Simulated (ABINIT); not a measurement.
WS2 (Tungstenite), treated twice.

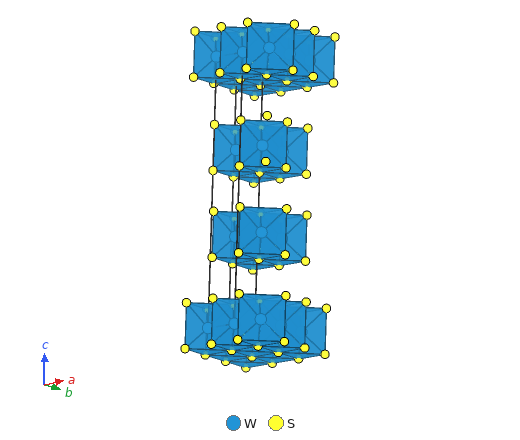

The structure (tungsten blue, sulfur yellow). Bonds to atoms that aren't drawn are left out. 2×2×1 conventional cells are drawn. Some periodic images of atoms are drawn too.

Symmetry: R3m, No. 160, trigonal system. Conventional cell: a = 3.158 Å, b = 3.158 Å, c = 18.490 Å, α = 90.00°, β = 90.00°, γ = 120.00°. Nearest to W lie 6 S at 2.39 to 2.42 Å. S has 3 W at 2.39 Å nearest. S has 3 W at 2.42 Å nearest. Farther neighbours and most contacts between anions are not listed.

```cif
data_structure
_symmetry_space_group_name_H-M 'P 1'
_symmetry_Int_Tables_number 1
_cell_length_a 6.4274
_cell_length_b 6.4274
_cell_length_c 6.4274
_cell_angle_alpha 28.443
_cell_angle_beta 28.443
_cell_angle_gamma 28.443
_cell_volume 53.23
loop_
_atom_site_label
_atom_site_type_symbol
_atom_site_fract_x
_atom_site_fract_y
_atom_site_fract_z
_atom_site_occupancy
W1 W 0.00000 0.00000 0.00000 1
S2 S 0.24970 0.24970 0.24970 1
S3 S 0.41900 0.41900 0.41900 1
```

The cell and positions come from the Crystallography Open Database and are kept as given unless a step says otherwise. Spin-orbit coupling is left out unless a run names it.

The first (ABINIT, G0W0 on LDA, norm-conserving files, 4×4×4 mesh, 62 bands, screening to 106.1 eV, Godby-Needs plasmon pole) moved the gap on the mesh from 1.30 eV to 1.84 eV.

Question: What gap does the second give (ABINIT, evGW on LDA, norm-conserving files, 4×4×4 mesh, 62 bands, screening to 106.1 eV, Godby-Needs plasmon pole, carried to self-consistency)?

2.00 eV, that is +0.16 eV from the first. Updating W too weakens the screening and widens the gap further.

A denser mesh or path gives a starting gap of 0.94 eV: the GW mesh misses a band edge, so its gaps are not the fundamental one.

In the updated screening the q = 0 part is built from Kohn-Sham bands under a rigid shift, the other q from the quasiparticle levels.

Measured cost of this study's runs, whether or not they are used above (ABINIT, LDA, WS2, 3 atoms, cutoff 29 Ha), all on 8 MPI ranks of Arm Neoverse V2, shared host:

| run | k-mesh | bands | screening cutoff | frequencies | runs | wall time |
| --- | --- | --- | --- | --- | --- | --- |
| SCF | 8×8×8 | – | – | – | 1 | 42 s |
| states at fixed density | 4×4×4 | 68 | – | – | 1 | 17 s |
| screening | 4×4×4 | 62 | 3.9 Ha | plasmon pole | 1 | 35 s |
| G0W0 self-energy | 4×4×4 | 62 | 3.9 Ha | plasmon pole | 1 | 7.1 s |
| screening, one cycle | 4×4×4 | 62 | 3.9 Ha | plasmon pole | 4 | 4.9 to 34 s each |
| evGW self-energy, one cycle | 4×4×4 | 62 | 3.9 Ha | plasmon pole | 2 | 1.9 min each |

Each time is that of one step. Some steps read the files of earlier runs, which need not all be listed here.

[Paths, hosts, dates, memory and timing lines, banners, echoed tables and standing remarks are left out of the program output.]

[Logs are printed without paths, hosts, clocks, repeated set-up lines and the standing remarks that a program may print on its own settings, such as how far it seeks lower states.]

[Runs of the session that timed out or met a known fault of the program may be left out.]

[Hosts, paths, dates, database ids (printed as entryN), source tags and the programs' standing remarks are cut or masked in the printed files.]

[G0W0 gaps are taken among the corrected bands and points alone; a level outside them can change the order at an edge.]

[Where the unnamed code stands beside ABINIT at settings called matched, ABINIT's density can come from a denser mesh and the files from another edition; pairs whose starting gaps differed by over 0.03 eV were left out, so agreement reads better than it is.]
